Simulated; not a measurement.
Single-point calculation, with input and output: Al

System: Al (slab, 4 atoms in the cell).
Method: DFT, PBE, plane waves, PAW, PAW set soft_1, no spin polarisation.

The structure derives from an entry of the Crystallography Open Database. Figures and captions count atoms from 1; the log counts them from 0 in places.

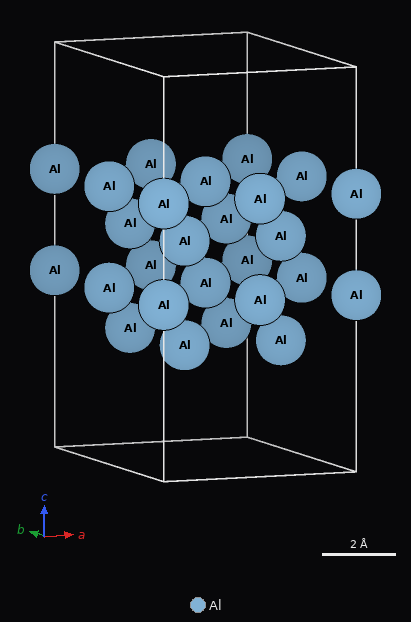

**Figure 1.** The structure as given in the input (spheres-only view of the 2 × 2 repeat of the cell, with the vacuum cut short, seen slightly off an axis).

## Summary

- outcome: converged
- electrons treated: 12
- free energy: −2148.7117 eV
- Fermi energy: −0.537 eV
- gap on the k-point mesh: none (metallic)
- largest force (length of the vector): 0.212 eV/Å
- hardware: 1 thread of Arm Neoverse V2, 24 GiB of memory available, shared host
- wall time: 3.6 s
- peak memory: 0.35 GiB

## Remarks

Settings chosen away from the usual ones: accuracy set to high.

## Input
```yaml
crystal:
  lattice:
    - [2.8567582918, 0.0, 0.0]
    - [0.0, 4.0400663207, 0.0]
    - [0.0, 0.0, 19.7432786975]
  atoms:
    - { symbol: Al, position: [0.5, 0.5, 0.2026005944] }
    - { symbol: Al, position: [0.0, 0.0, 0.2749482105] }
    - { symbol: Al, position: [0.5, 0.5, 0.3495466415] }
    - { symbol: Al, position: [0.0, 0.0, 0.417523291] }
basis:
  ecutwfc: 420
kpoints:
  mp_grid: { grid: [9, 7, 1] }
hamiltonian:
  xc: pbe
  pseudopotentials: { kind: paw, paw: { folder: soft_1 } }
scf:
  occupations: { method: gaussian, width: 0.1 }
output:
  forces: true
  eigenvalues: true
efield:
  axis: 3
  dipole_correction: true
  ramp_width: 0.04
accuracy: high
```

Launch command:
```bash
dft run input.yaml --threads 1 --pin off --max-ram 3072MiB --backend cpu --events-out ev --progress --plain --runs-dir out
```

## Output
```
Engine: dft, aarch64-unknown-linux-gnu
Pseudopotentials: kind: paw
Pseudopotential: Al, paw, valence charge 3, recommended cutoff 420 eV (normal), [file]
Functional definition: PBE
  parameter kappa = 0.804
  parameter beta = 0.06672455060314922
  exchange = pbe_x(kappa = kappa, mu = beta*pi^2/3)
  correlation = pbe_c(beta = beta)
Crystal: 4 atoms, lattice volume = 227.867 Å³
Basis set: ecut = 420 eV, 4481 PW (Γ), exchange–correlation on 48×64×300 points (8 copies of the dense FFT grid, shifted against one another)
Bands: 10, of which v1, the nominal top of the filled ones, is band 6 counted from 1 (5 counted from 0)
Symmetry: 4 space group operations
Space group: Pmm2 (ITA 25), of the structure as read, at distance tolerance 6.1e-5 Å
k-points: 20 of 63
Non-local potential: Al, projectors of the file, l = 0: 2, l = 1: 2, l = 2: 1
PAW form: soft (Blöchl's): semilocal exchange-correlation on the pseudo side does not see the compensation charge
PAW one-centre angular grid: Al, 110 points (default); XC on 64 Gauss nodes
Initial density: superposition of atomic densities (neutral atoms: chi_scale 0, normalization atom)
Initial wavefunctions: pseudopotential atomic-orbital guess
Functional: x = pbe(κ = 0.804, μ = 0.2195149727645171), c = pbe(β = 0.06672455060314922)
SCF iter   1: F=—  HF=-2149.456111 eV  |F-HF|=—  |Δ(HF+E_count)|=         —  Δρ=1.64e-2  dr2=3.94e0  ethr=3.10e-3  p=-0.000 e·Å  D=-8.24e-9 V/Å  ΔV_dip=0.00 eV  dr2_dipole=6.99e-3  V_vac-E_F(+/−)=6.29/6.29 eV  ⟨swp⟩=8.6  Hψ=1883  notcnv=0
efield: sawtooth ramp at fractional position 0.7901 (placed from the atoms, in the widest stretch of the axis that holds none; the zero of the levels goes with the place), width 0.0400; the density the first Hamiltonian is built on has a dipole p = -0.000 e·Å; the dipole correction subtracts the counter field D = -8.24e-9 V/Å, which shifts the + side's vacuum level by +0.00 eV against the − side's; the planar-averaged density in the ramp window peaks in size at 2.7e-8 e/Å³
preconditioner: auto → LDOS  [metal: Δε(μ)=0.024 eV  Ē_g=6.220 eV  σ=0.100 eV  W_gap=0.13  n_scr=16 (ndim 8)  ℏωp=8.5 eV  f_vac=0.516  D(μ)=2.59/eV (n_scr^D=8)  β→1.0]
SCF iter   2: F=—  HF=-2148.687424 eV  |F-HF|=—  |Δ(HF+E_count)|=   7.69e-1  Δρ=7.39e-3  dr2=1.92e-1  ethr=3.10e-3  p=0.003 e·Å  D=2.28e-3 V/Å  ΔV_dip=-0.04 eV  dr2_dipole=3.83e-3  V_vac-E_F(+/−)=4.05/4.10 eV  ⟨swp⟩=3.8  Hψ=617  notcnv=0  defer=1
SCF iter   3: F=—  HF=-2148.712141 eV  |F-HF|=—  |Δ(HF+E_count)|=   2.47e-2  Δρ=1.04e-3  dr2=7.03e-3  ethr=1.60e-3  p=-0.004 e·Å  D=-3.49e-3 V/Å  ΔV_dip=0.07 eV  dr2_dipole=8.60e-4  V_vac-E_F(+/−)=4.25/4.18 eV  ⟨swp⟩=3.0  Hψ=451  notcnv=0  defer=1
SCF iter   4: F=—  HF=-2148.712145 eV  |F-HF|=—  |Δ(HF+E_count)|=   4.24e-6  Δρ=3.89e-4  dr2=5.03e-3  ethr=5.86e-5  p=0.006 e·Å  D=4.72e-3 V/Å  ΔV_dip=-0.09 eV  dr2_dipole=2.19e-3  V_vac-E_F(+/−)=4.06/4.16 eV  ⟨swp⟩=2.3  Hψ=330  notcnv=0  defer=1
SCF iter   5: F=—  HF=-2148.711679 eV  |F-HF|=—  |Δ(HF+E_count)|=   4.66e-4  Δρ=1.17e-4  dr2=2.94e-4  ethr=4.19e-5  p=-0.001 e·Å  D=-1.11e-3 V/Å  ΔV_dip=0.02 eV  dr2_dipole=1.55e-4  V_vac-E_F(+/−)=4.11/4.09 eV  ⟨swp⟩=1.6  Hψ=236  notcnv=0  defer=1
SCF iter   6: F=—  HF=-2148.711678 eV  |F-HF|=—  |Δ(HF+E_count)|=   1.58e-6  Δρ=4.71e-5  dr2=1.99e-5  ethr=2.45e-6  p=0.000 e·Å  D=2.40e-4 V/Å  ΔV_dip=-0.00 eV  dr2_dipole=1.09e-10  V_vac-E_F(+/−)=4.10/4.10 eV  ⟨swp⟩=2.5  Hψ=313  notcnv=0  defer=1
SCF iter   7: F=—  HF=-2148.711688 eV  |F-HF|=—  |Δ(HF+E_count)|=   1.02e-5  Δρ=1.16e-5  dr2=3.96e-7  ethr=1.66e-7  p=0.000 e·Å  D=2.78e-4 V/Å  ΔV_dip=-0.01 eV  dr2_dipole=8.77e-9  V_vac-E_F(+/−)=4.10/4.11 eV  ⟨swp⟩=2.0  Hψ=249  notcnv=0  defer=1
SCF iter   8: F=-2148.711688 eV  HF=-2148.711688 eV  |F-HF|=1.09e-8  |Δ(HF+E_count)|=   6.22e-7  Δρ=2.24e-6  dr2=2.16e-8  ethr=8.33e-10  p=0.000 e·Å  D=2.52e-4 V/Å  ΔV_dip=-0.00 eV  dr2_dipole=3.44e-9  V_vac-E_F(+/−)=4.10/4.11 eV  ⟨swp⟩=10.3  Hψ=1327  notcnv=0
SCF 1 converged in 8 iterations: F = -2148.711688 eV  dr2 = 2.16e-8
  greatest PAW one-centre occupation: 0.479 electrons in one spin orbital (limit 2), on the Al atom at site 0 (counted from 0), in its partial waves of l = 0
SCF converged after 8 iterations
Free energy (F): -2148.711688 eV
Harris-Foulkes:  -2148.711688 eV  (|F-HF|=1.09e-8)
Internal energy: -2148.707336 eV  (E = F + TS)
E sigma→0 (E₀):  -2148.709512 eV
Entropy (-TS):   -0.004352 eV (-1.088 meV/atom)
Fermi energy:    -0.537325 eV
Dipole field:    D = 0.000326 V/Å  (p = 0.000411 e·Å, saw-weighted, corrected)
Work function:   Φ+ = 4.1005 eV   Φ− = 4.1069 eV
Levels:          The Fermi level and band energies are counted from a zero that moves with the ramp; work functions are not
--- Per-component energies (eV) ---
  E_band       = -54.121812
  E_kinetic    = 83.064864
  E_local      = -1801.775301  (includes V_loc(G=0)·N_el)
  E_nonlocal   = 40.620579
  E_hartree    = 874.430433
  E_xc         = -146.564359
  E_vxc        = -111.018010  (∫ρ·V_xc dr)
  E_paw        = -1877.441694  (= ΣΔE_a)
  E_vpaw       = -13.874544  (= ΣTr[D̂ρ^β])
  E_aug_tail   = -0.000008  (compensation charges beyond the density's cutoff)
  E_efield     = 0.000000  (sawtooth field / dipole correction)
  E_vefield    = -0.000084  (∫n·V_field dr)
  E_ewald      = 678.958149
  E_smearing   = -0.004352  (= −TS)
  E_closure    = -0.000000  (closes the sum)
  Σ components = -2148.711688   (vs F -2148.711688, Δ=0.00e0)
--- Forces (eV/Å), atoms counted from 1 ---
  atom   1  Al     0.00000000     0.00000000     0.21163334
  atom   2  Al     0.00000000     0.00000000    -0.14069423
  atom   3  Al     0.00000000     0.00000000    -0.05827760
  atom   4  Al     0.00000000     0.00000000    -0.01267543
  max |Σ_I F_I| component: 1.39e-5 eV/Å
--- Band table (eV; the first three rows and the last of 20) ---
  k-point 0: bands = ["-10.7510", "-8.3390", "-5.0419", "-2.6115", "-1.9858", "-1.0767", "-0.3284", "0.7873", "1.7484", "3.1459"]
  k-point 1: bands = ["-10.5680", "-8.1649", "-4.9021", "-4.2895", "-1.8624", "-1.7936", "0.8322", "1.2330", "1.7937", "3.2247"]
  k-point 2: bands = ["-10.0210", "-7.6643", "-6.1682", "-4.6698", "-3.4203", "-1.7120", "0.4035", "1.5551", "3.3803", "3.6983"]
  k-point 19: bands = ["-5.6423", "-4.4614", "-3.7655", "-3.1550", "-2.5620", "-2.2371", "-1.0659", "-0.1380", "0.1174", "1.0126"]
```

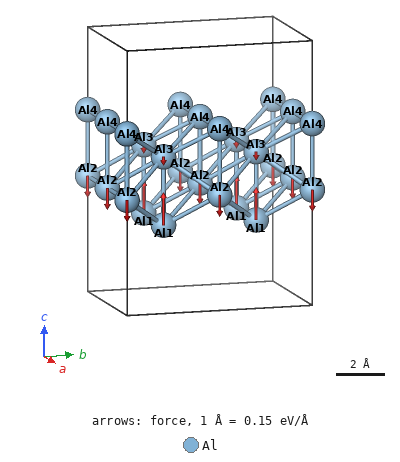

**Figure 2.** Forces on the atoms as red arrows (ball-and-stick view of the 2 × 2 repeat of the cell, with the vacuum cut short, seen slightly off an axis; atoms are numbered from 1 in the order of the input); the smallest are left out. The largest act on Al1 (0.21 eV/Å); Al2 (0.14 eV/Å). The geometry is not a stationary point of this energy.

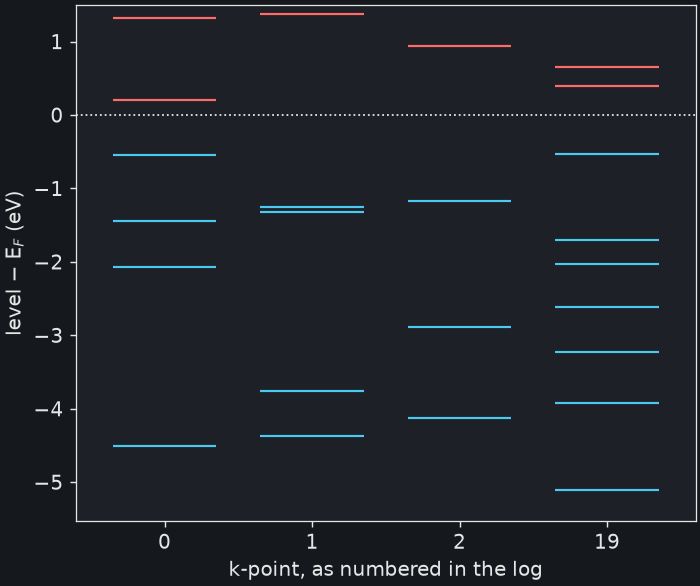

**Figure 3.** Kohn–Sham levels near the Fermi level (dotted) at the few k-points that the log prints; levels within 0.02 eV of each other stand side by side. The system is metallic on the full mesh.
